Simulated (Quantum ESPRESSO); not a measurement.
# Density of states and valence spectrum of 1T-TaS₂ bilayer

1T-TaS₂ bilayer, with a = 3.350 Å in the plane. A PBE calculation by Quantum ESPRESSO (a plane-wave cutoff of 544 eV and 12 × 12 × 1 k-points). Each shell's density of states is weighted with its atomic cross section and its angular factor (linearly polarised light, analyser at 0°) and broadened (Gaussian of 0.35 eV, Lorentzian of 0.2 eV). Atoms further below the surface count less.

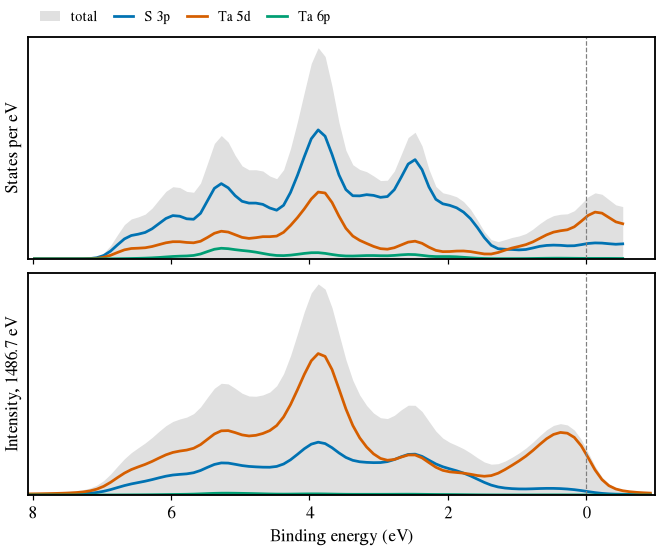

Of the filled states in the plot 27 % are Ta 5d, but they give 63 % of the intensity that these states yield at 1486.7 eV, since their cross section per electron is the larger one. In the plot the spectrum peaks at 0.4 eV (Ta 5d, 88 %), 2.6 eV (S 3p, 45 %), 3.9 eV (Ta 5d, 67 %) and 5.3 eV (Ta 5d, 57 %). Another strong line lies outside the plot: S 3s at 13.1 eV.

The levels are Kohn–Sham ones, so measured peaks can lie elsewhere, and satellites and background are missing. The run has no spin–orbit coupling, which matters for Ta. The real material distorts into a charge-density wave below some temperature, which this small cell can't hold.

Wall times in the study that this comes from, which may hold more runs than are used here (PBE, TaS2, 6 atoms, k-mesh 12×12×1, cutoff 544.2 eV), all on 4 MPI ranks of AMD EPYC 9R14 (Zen 4), shared host:

| program | run | wall time |
| --- | --- | --- |
| Quantum ESPRESSO's pw.x | SCF | 28 s |
| Quantum ESPRESSO's projwfc.x | projections | 1.8 s |

Each time is that of one step. Some steps read the files of earlier runs, which need not all be listed here.

[This study's Quantum ESPRESSO runs used version 7.5.]
